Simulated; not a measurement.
# FH₃SSiSn: one molecule under many settings

How do the results and run time of FH₃SSiSn respond when the settings are drawn wide?

Method: the settings change from run to run; program: unnamed code, Gaussian basis.

1 further run of the same task is left out (for a known fault of the program).

## Step 1: The molecule

The geometry comes from an earlier relaxation with PBE0-D4 in a triple-zeta def2 set; it is a stationary point, not always the lowest conformer. Sn takes a core potential in def2 sets; no spin-orbit term is included.

7 atoms, charge 0, spin multiplicity 1.

Atoms are counted from 1 here; the program's logs count them from 0.

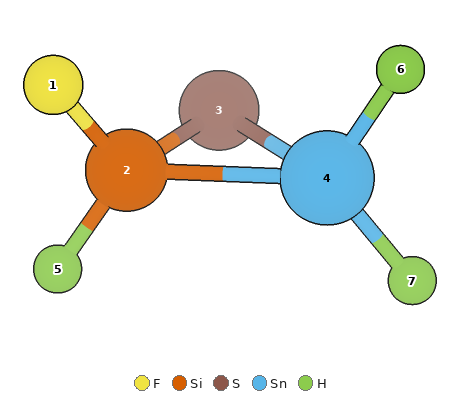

The geometry (fluorine yellow, silicon orange, sulfur brown, tin blue, hydrogen green); atoms are numbered from 1 in the order of the file.

## Step 2: r2SCAN50/ANO-RCC-VTZP

This run has a grid of angular degree 23, D3(BJ) with three-body dispersion.

Contents of in.yaml:

```yaml
crystal:
  periodic: [false, false, false]
  atoms:
    - {symbol: F, position_ang: [0.194923, -1.436700, 1.994103]}
    - {symbol: Si, position_ang: [0.477301, -1.047247, 0.474257]}
    - {symbol: S, position_ang: [-1.116544, -1.095932, -0.856445]}
    - {symbol: Sn, position_ang: [-0.171993, 1.199200, -0.336928]}
    - {symbol: H, position_ang: [1.749745, -1.704559, 0.111548]}
    - {symbol: H, position_ang: [-1.419779, 2.117249, 0.366513]}
    - {symbol: H, position_ang: [0.347546, 1.899889, -1.798848]}
basis:
  gaussian: {orbitals: ANO-RCC-VTZP, final_grid: {core_spheres: 8, valence_spheres: 7, degree: 23}}
hamiltonian: {xc: {name: r2SCAN50}, dispersion: d3bjatm}
```

On the command line:

```sh
$ dft run in.yaml --threads 2 --pin off --events-out ev --progress --plain --max-ram 4352MiB
```

What it wrote:

```text
Functional definition: r2SCAN50
  name "r2SCAN50"
  cite "Bursch, Neugebauer, Ehlert & Grimme, J. Chem. Phys. 156, 134105 (2022) doi:10.1063/5.0086040"
  cite "Furness, Kaplan, Ning, Perdew & Sun, J. Phys. Chem. Lett. 11, 8208 (2020) doi:10.1021/acs.jpclett.0c02405"
  cite "Furness, Kaplan, Ning, Perdew & Sun, J. Phys. Chem. Lett. 11, 9248 (2020) doi:10.1021/acs.jpclett.0c03077"
  parent r2scan
  parameter a = 0.5
  parameter k0 = 0.174
  parameter k1 = 0.065
  parameter a1 = 4.9479
  exchange = (1 - a)*r2scan_x(k0 = k0, k1 = k1, a1 = a1) + a*exact_x
  correlation = r2scan_c
2100 factors; their error is unknown
mean field evaluation 1: about -189595.6580 eV, gradient 3.1e1 eV
mean field evaluation 2: about -189595.4916 eV, gradient 3.5e1 eV
mean field evaluation 4: about -189597.4059 eV, gradient 9.5e-1 eV
mean field evaluation 8: about -189598.1547 eV, gradient 8.3e-2 eV
mean field evaluation 16: about -189598.1547 eV, gradient 1.2e-5 eV
mean field -189598.15468631 eV, -6967.6036704770 hartree, gradient 1.2e-5 eV, S^2 0.000000; 0 other end points of the search recorded, 0 dependent functions left out
reference -189598.15470494 eV, -6967.6036711615 hartree; 46, 46 occupied and 162, 162 virtual orbitals, 2100 factors
Total energy: -189598.22992668 eV, -6967.6064355096 hartree
Relativity: scalar
```

It took 11 s on 2 threads of Intel Xeon 6975P-C, shared host; peak memory 0.78 GiB.

## Step 3: r2SCAN50/def2-TZVPD

Set apart from the defaults: D3(BJ) dispersion.

Changes to in.yaml since step 2:

```diff
@@ -11,3 +11,3 @@
 basis:
-  gaussian: {orbitals: ANO-RCC-VTZP, final_grid: {core_spheres: 8, valence_spheres: 7, degree: 23}}
-hamiltonian: {xc: {name: r2SCAN50}, dispersion: d3bjatm}
+  gaussian: {orbitals: def2-TZVPD}
+hamiltonian: {xc: {name: r2SCAN50}, dispersion: d3bj}
```

Launched as before.

What it wrote, shortened:

```text
Warning: the engine holds no damping parameters fitted to this dispersion correction and functional, so the run takes those fitted to r2scan50 beside the three-body term, which d3bj leaves out (hamiltonian.dispersion, under Limitations)
Functional definition: r2SCAN50
  name "r2SCAN50"
  cite "Bursch, Neugebauer, Ehlert & Grimme, J. Chem. Phys. 156, 134105 (2022) doi:10.1063/5.0086040"
  cite "Furness, Kaplan, Ning, Perdew & Sun, J. Phys. Chem. Lett. 11, 8208 (2020) doi:10.1021/acs.jpclett.0c02405"
  cite "Furness, Kaplan, Ning, Perdew & Sun, J. Phys. Chem. Lett. 11, 9248 (2020) doi:10.1021/acs.jpclett.0c03077"
  parent r2scan
[...]
1572 factors; their error is unknown
[...]
mean field -27311.44450586 eV, -1003.6770732285 hartree, gradient 3.0e-5 eV, S^2 0.000000; 0 other end points of the search recorded, 0 dependent functions left out
reference -27311.44452072 eV, -1003.6770737744 hartree; 32, 32 occupied and 180, 180 virtual orbitals, 1572 factors
Total energy: -27311.51984953 eV, -1003.6798420572 hartree
```

Wall time 8 s (2 threads of Intel Xeon 6975P-C, shared host); peak memory 0.51 GiB.

## Step 4: RPBE/def2-TZVPD

Set apart from the defaults: a grid of angular degree 11.

Changes to in.yaml since step 3:

```diff
@@ -11,3 +11,4 @@
 basis:
-  gaussian: {orbitals: def2-TZVPD}
-hamiltonian: {xc: {name: r2SCAN50}, dispersion: d3bj}
+  gaussian: {orbitals: def2-TZVPD, final_grid: {core_spheres: 5, valence_spheres: 4, degree: 11}}
+hamiltonian: {xc: {name: RPBE}}
+output: {forces: true}
```

The command is unchanged.

What it wrote, shortened:

```text
Functional definition: RPBE
  name "RPBE"
  cite "Hammer, Hansen & Nørskov, Phys. Rev. B 59, 7413 (1999) doi:10.1103/PhysRevB.59.7413"
  cite "Perdew, Burke & Ernzerhof, Phys. Rev. Lett. 77, 3865 (1996) doi:10.1103/PhysRevLett.77.3865"
[...]
1322 factors; their error is unknown
[...]
mean field -27313.95329421 eV, -1003.7692694995 hartree, gradient 5.2e-5 eV, S^2 0.000000; 0 other end points of the search recorded, 0 dependent functions left out
[...]
reference -27313.95337597 eV, -1003.7692725044 hartree; 32, 32 occupied and 180, 180 virtual orbitals, 1322 factors
Total energy: -27313.95337597 eV, -1003.7692725044 hartree
Atom 0 at     0.194923    -1.436700     1.994103 Å, force    -0.051049    -0.195478     0.824802 eV/Å
Atom 1 at     0.477301    -1.047247     0.474257 Å, force     0.303013     0.047557    -0.354749 eV/Å
Atom 2 at    -1.116544    -1.095932    -0.856445 Å, force    -0.494064    -0.297705    -0.375915 eV/Å
Atom 3 at    -0.171993     1.199200    -0.336928 Å, force     0.225195     0.382544     0.092205 eV/Å
Atom 4 at     1.749745    -1.704559     0.111548 Å, force     0.185850    -0.146519    -0.066004 eV/Å
Atom 5 at    -1.419779     2.117249     0.366513 Å, force    -0.231416     0.106499     0.014312 eV/Å
Atom 6 at     0.347546     1.899889    -1.798848 Å, force     0.062472     0.103103    -0.134653 eV/Å
Dipole moment:     0.274411     0.356938    -0.051999 e Å
```

Wall time 2.7 s (2 threads of Intel Xeon 6975P-C, shared host).

Largest force 0.849 eV/Å, dipole 2.18 D.

## Step 5: HSE06/def2-SVP

Options: multiplicity 3, D3(BJ) with three-body dispersion.

Changes to in.yaml since step 4:

```diff
@@ -11,4 +11,5 @@
 basis:
-  gaussian: {orbitals: def2-TZVPD, final_grid: {core_spheres: 5, valence_spheres: 4, degree: 11}}
-hamiltonian: {xc: {name: RPBE}}
+  gaussian: {orbitals: def2-SVP}
+magnetization: {spin_polarized: true, initial_magnetization: 2}
+hamiltonian: {xc: {name: HSE06}, dispersion: d3bjatm}
 output: {forces: true}
```

Launched as before.

What it wrote, shortened:

```text
Functional definition: HSE06
  name "HSE06"
  cite "Heyd, Scuseria & Ernzerhof, J. Chem. Phys. 118, 8207 (2003) doi:10.1063/1.1564060"
  cite "Krukau, Vydrov, Izmaylov & Scuseria, J. Chem. Phys. 125, 224106 (2006) doi:10.1063/1.2404663"
  cite "Heyd & Scuseria, J. Chem. Phys. 120, 7274 (2004) doi:10.1063/1.1668634"
  cite "Ernzerhof & Perdew, J. Chem. Phys. 109, 3313 (1998) doi:10.1063/1.476928"
  cite "Perdew, Burke & Ernzerhof, Phys. Rev. Lett. 77, 3865 (1996) doi:10.1103/PhysRevLett.77.3865"
  parent pbe
[...]
  # The whole range is PBE's own exchange, as in plane waves. The composition of these papers is wPBEh.
[...]
945 factors; integrals over basis functions are off by at most 1.0e-3 eV
86 factors; integrals over basis functions are off by at most 3.2e-7 eV
[...]
mean field -27290.28463668 eV, -1002.8994623786 hartree, gradient 3.0e-5 eV, S^2 2.007137; 5 other end points of the search recorded, 0 dependent functions left out
[...]
reference -27290.28467785 eV, -1002.8994638918 hartree; 33, 31 occupied and 58, 60 virtual orbitals, 945 factors
Total energy: -27290.44353484 eV, -1002.9053017783 hartree
Atom 0 at     0.194923    -1.436700     1.994103 Å, force    -0.265424    -0.347033     1.088386 eV/Å
Atom 1 at     0.477301    -1.047247     0.474257 Å, force     0.442095    -2.389897    -0.249618 eV/Å
Atom 2 at    -1.116544    -1.095932    -0.856445 Å, force    -0.376966    -1.101428    -0.152299 eV/Å
Atom 3 at    -0.171993     1.199200    -0.336928 Å, force     0.591389     4.707559    -0.035245 eV/Å
Atom 4 at     1.749745    -1.704559     0.111548 Å, force     0.285783    -0.209666    -0.126833 eV/Å
Atom 5 at    -1.419779     2.117249     0.366513 Å, force    -0.549849    -0.301210     0.001195 eV/Å
Atom 6 at     0.347546     1.899889    -1.798848 Å, force    -0.127027    -0.358325    -0.525585 eV/Å
Dipole moment:     0.183165    -0.155638    -0.092082 e Å
```

Wall time 6.5 s (2 threads of Intel Xeon 6975P-C, shared host).

Largest force 4.745 eV/Å, dipole 1.24 D, ⟨S²⟩ 2.007.

## Step 6: revPBE0/def2-SVPD

This run has D4 dispersion.

Changes to in.yaml since step 5:

```diff
@@ -11,5 +11,4 @@
 basis:
-  gaussian: {orbitals: def2-SVP}
-magnetization: {spin_polarized: true, initial_magnetization: 2}
-hamiltonian: {xc: {name: HSE06}, dispersion: d3bjatm}
+  gaussian: {orbitals: def2-SVPD}
+hamiltonian: {xc: {name: revPBE0}, dispersion: d4}
 output: {forces: true}
```

The command is unchanged.

What it wrote, shortened:

```text
Functional definition: revPBE0
  name "revPBE0"
  cite "Zhang & Yang, Phys. Rev. Lett. 80, 890 (1998) doi:10.1103/PhysRevLett.80.890"
  cite "Adamo & Barone, J. Chem. Phys. 110, 6158 (1999) doi:10.1063/1.478522"
  cite "Perdew, Burke & Ernzerhof, Phys. Rev. Lett. 77, 3865 (1996) doi:10.1103/PhysRevLett.77.3865"
[...]
1359 factors; integrals over basis functions are off by at most 7.5e-4 eV
[...]
mean field -27300.97514862 eV, -1003.2923314462 hartree, gradient 3.2e-5 eV, S^2 0.000000; 0 other end points of the search recorded, 0 dependent functions left out
[...]
reference -27300.97519775 eV, -1003.2923332515 hartree; 32, 32 occupied and 98, 98 virtual orbitals, 1359 factors
Total energy: -27301.45841796 eV, -1003.3100912668 hartree
Atom 0 at     0.194923    -1.436700     1.994103 Å, force    -0.288774    -0.357618     1.468469 eV/Å
Atom 1 at     0.477301    -1.047247     0.474257 Å, force     0.561652     0.272156    -1.111979 eV/Å
Atom 2 at    -1.116544    -1.095932    -0.856445 Å, force    -0.452374    -0.285143    -0.337768 eV/Å
Atom 3 at    -0.171993     1.199200    -0.336928 Å, force     0.095063     0.349211     0.048651 eV/Å
Atom 4 at     1.749745    -1.704559     0.111548 Å, force     0.108363    -0.047107    -0.036259 eV/Å
Atom 5 at    -1.419779     2.117249     0.366513 Å, force    -0.068500     0.038755     0.055034 eV/Å
Atom 6 at     0.347546     1.899889    -1.798848 Å, force     0.044570     0.029747    -0.086147 eV/Å
Dipole moment:     0.316302     0.424125    -0.065276 e Å
```

It took 4.4 s on 2 threads of Intel Xeon 6975P-C, shared host.

Largest force 1.539 eV/Å, dipole 2.56 D.

## Step 7: BHLYP/def2-SVP

This run has D4 dispersion, the search for lower states set to full.

Changes to in.yaml since step 6:

```diff
@@ -11,4 +11,5 @@
 basis:
-  gaussian: {orbitals: def2-SVPD}
-hamiltonian: {xc: {name: revPBE0}, dispersion: d4}
+  gaussian: {orbitals: def2-SVP}
+hamiltonian: {xc: {name: BHLYP}, dispersion: d4}
+scf: {lower_state_search: full}
 output: {forces: true}
```

Launched as before.

What it wrote, shortened:

```text
Functional definition: BHLYP
  name "BHLYP"
  cite "Becke, J. Chem. Phys. 98, 1372 (1993) doi:10.1063/1.464304"
  cite "Becke, Phys. Rev. A 38, 3098 (1988) doi:10.1103/PhysRevA.38.3098"
  cite "Lee, Yang & Parr, Phys. Rev. B 37, 785 (1988) doi:10.1103/PhysRevB.37.785"
[...]
945 factors; integrals over basis functions are off by at most 1.0e-3 eV
[...]
mean field -27300.74548838 eV, -1003.2838915882 hartree, gradient 4.7e-5 eV, S^2 0.000000; 0 other end points of the search recorded, 0 dependent functions left out
[...]
reference -27300.74566319 eV, -1003.2838980120 hartree; 32, 32 occupied and 59, 59 virtual orbitals, 945 factors
Total energy: -27301.06586715 eV, -1003.2956652907 hartree
Atom 0 at     0.194923    -1.436700     1.994103 Å, force    -0.134159    -0.108646     0.601282 eV/Å
Atom 1 at     0.477301    -1.047247     0.474257 Å, force     0.391421    -0.072566    -0.579967 eV/Å
Atom 2 at    -1.116544    -1.095932    -0.856445 Å, force    -0.193297    -0.222731    -0.107129 eV/Å
Atom 3 at    -0.171993     1.199200    -0.336928 Å, force    -0.011364     0.331081    -0.007867 eV/Å
Atom 4 at     1.749745    -1.704559     0.111548 Å, force    -0.115725     0.091878     0.049796 eV/Å
Atom 5 at    -1.419779     2.117249     0.366513 Å, force     0.041856    -0.009759     0.006832 eV/Å
Atom 6 at     0.347546     1.899889    -1.798848 Å, force     0.021268    -0.009257     0.037053 eV/Å
Dipole moment:     0.356458     0.424497    -0.046335 e Å
```

It took 2.5 s on 2 threads of Intel Xeon 6975P-C, shared host.

Largest force 0.703 eV/Å, dipole 2.67 D.

## Step 8: wB97X-V/ANO-RCC-VTZP

Options: unrestricted orbitals, the search for lower states set to full.

Changes to in.yaml since step 7:

```diff
@@ -11,4 +11,5 @@
 basis:
-  gaussian: {orbitals: def2-SVP}
-hamiltonian: {xc: {name: BHLYP}, dispersion: d4}
+  gaussian: {orbitals: ANO-RCC-VTZP}
+magnetization: {spin_polarized: true, initial_magnetization: 0}
+hamiltonian: {xc: {name: wB97X-V}}
 scf: {lower_state_search: full}
```

Same command.

What it wrote, shortened:

```text
Functional definition: wB97X-V
  name "wB97X-V"
  cite "Mardirossian & Head-Gordon, Phys. Chem. Chem. Phys. 16, 9904 (2014) doi:10.1039/C3CP54374A"
  cite "Becke, J. Chem. Phys. 107, 8554 (1997) doi:10.1063/1.475007"
  cite "Vydrov & Van Voorhis, J. Chem. Phys. 133, 244103 (2010) doi:10.1063/1.3521275"
[...]
      + integral(e_c_pw_opposite_spin*poly(b97_u_opposite, cos0, cos1)) + vv10(b, c)
1818 factors; their error is unknown
361 factors; integrals over basis functions are off by at most 8.6e-6 eV
[...]
mean field -189591.78103714 eV, -6967.3694431902 hartree, gradient 4.0e-5 eV, S^2 0.000000; 0 other end points of the search recorded, 0 dependent functions left out
[...]
reference -189591.78103333 eV, -6967.3694430501 hartree; 46, 46 occupied and 162, 162 virtual orbitals, 1818 factors
Total energy: -189591.78103333 eV, -6967.3694430501 hartree
Relativity: scalar
Atom 0 at     0.194923    -1.436700     1.994103 Å, force    -0.086866    -0.087625     0.380069 eV/Å
Atom 1 at     0.477301    -1.047247     0.474257 Å, force     0.170851     0.123173    -0.403205 eV/Å
Atom 2 at    -1.116544    -1.095932    -0.856445 Å, force     0.014120     0.085504     0.012598 eV/Å
Atom 3 at    -0.171993     1.199200    -0.336928 Å, force    -0.133186    -0.071053    -0.083170 eV/Å
Atom 4 at     1.749745    -1.704559     0.111548 Å, force    -0.056626     0.028515     0.015651 eV/Å
Atom 5 at    -1.419779     2.117249     0.366513 Å, force     0.093530    -0.045663    -0.020057 eV/Å
Atom 6 at     0.347546     1.899889    -1.798848 Å, force    -0.001824    -0.032850     0.098114 eV/Å
Dipole moment:     0.324158     0.422392    -0.050160 e Å
```

It took 56 s on 2 threads of Intel Xeon 6975P-C, shared host; peak memory 1.3 GiB.

Largest force 0.455 eV/Å, dipole 2.57 D, ⟨S²⟩ 0.000.

## Step 9: PBE0/x2c-TZVPPall

Changes to in.yaml since step 8:

```diff
@@ -11,6 +11,3 @@
 basis:
-  gaussian: {orbitals: ANO-RCC-VTZP}
-magnetization: {spin_polarized: true, initial_magnetization: 0}
-hamiltonian: {xc: {name: wB97X-V}}
-scf: {lower_state_search: full}
-output: {forces: true}
+  gaussian: {orbitals: x2c-TZVPPall}
+hamiltonian: {xc: {name: PBE0}}
```

Same command.

What it wrote:

```text
Functional definition: PBE0
  name "PBE0"
  cite "Adamo & Barone, J. Chem. Phys. 110, 6158 (1999) doi:10.1063/1.478522"
  cite "Perdew, Burke & Ernzerhof, Phys. Rev. Lett. 77, 3865 (1996) doi:10.1103/PhysRevLett.77.3865"
  parent pbe
  parameter a = 0.25
  parameter kappa = 0.804
  parameter beta = 0.06672455060314922
  exchange = (1 - a)*pbe_x(kappa = kappa, mu = beta*pi^2/3) + a*exact_x
  correlation = pbe_c(beta = beta)
1610 factors; their error is unknown
mean field evaluation 1: about -189585.1486 eV, gradient 3.5e1 eV
mean field evaluation 2: about -189582.0817 eV, gradient 5.6e1 eV
mean field evaluation 4: about -189587.3704 eV, gradient 1.6e0 eV
mean field evaluation 8: about -189587.3756 eV, gradient 4.8e-2 eV
mean field evaluation 16: about -189587.8388 eV, gradient 1.2e-4 eV
mean field -189587.83880854 eV, -6967.2245689612 hartree, gradient 4.4e-5 eV, S^2 0.000000; 0 other end points of the search recorded, 0 dependent functions left out
reference -189587.83883873 eV, -6967.2245700705 hartree; 46, 46 occupied and 171, 171 virtual orbitals, 1610 factors
Total energy: -189587.83883873 eV, -6967.2245700705 hartree
Relativity: scalar
```

It took 6 s on 2 threads of Intel Xeon 6975P-C, shared host; peak memory 0.63 GiB.

## Step 10: The runs in one table

| level | charge | multiplicity | geometry | functions | energy (eV) | time |
| --- | --- | --- | --- | --- | --- | --- |
| r2SCAN50/ANO-RCC-VTZP | 0 | 1 | relaxed | 208 | -189598.230 | 11 s |
| r2SCAN50/def2-TZVPD | 0 | 1 | relaxed | 212 | -27311.520 | 8 s |
| RPBE/def2-TZVPD | 0 | 1 | relaxed | 212 | -27313.953 | 2.7 s |
| HSE06/def2-SVP | 0 | 3 | relaxed | 91 | -27290.444 | 6.5 s |
| revPBE0/def2-SVPD | 0 | 1 | relaxed | 130 | -27301.458 | 4.4 s |
| BHLYP/def2-SVP | 0 | 1 | relaxed | 91 | -27301.066 | 2.5 s |
| wB97X-V/ANO-RCC-VTZP | 0 | 1 | relaxed | 208 | -189591.781 | 56 s |
| PBE0/x2c-TZVPPall | 0 | 1 | relaxed | 217 | -189587.839 | 6 s |

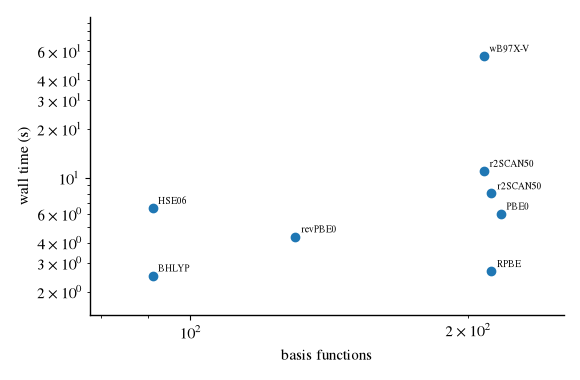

Wall time against the number of basis functions (shared host).

## Step 11: Outcome

```
                                         quantity                       value
                                             runs                           8
                                         quickest       BHLYP/def2-SVP, 2.5 s
                                          slowest  wB97X-V/ANO-RCC-VTZP, 56 s
spread of total energies, same state and geometry                 162297.2 eV
                  dipole, same state and geometry              2.18 to 2.67 D
```

What this shows: wB97X-V/ANO-RCC-VTZP took 22 times as long as BHLYP/def2-SVP. The jobs differ in tasks and options as well as level. The totals spread over 162297 eV; they can't be compared across methods or bases. Some of these runs are scalar-relativistic and others not, which shifts the totals of all-electron atoms past neon by eV; core potentials, where a basis has them, take the core out of the total altogether. At the PBE0-D4/def2-TZVP geometry and in the same state, runs without warnings or point charges leave forces up to 1.54 eV/Å (revPBE0/def2-SVPD). At that geometry and state the dipole changes by 23 % between the lowest and highest value.
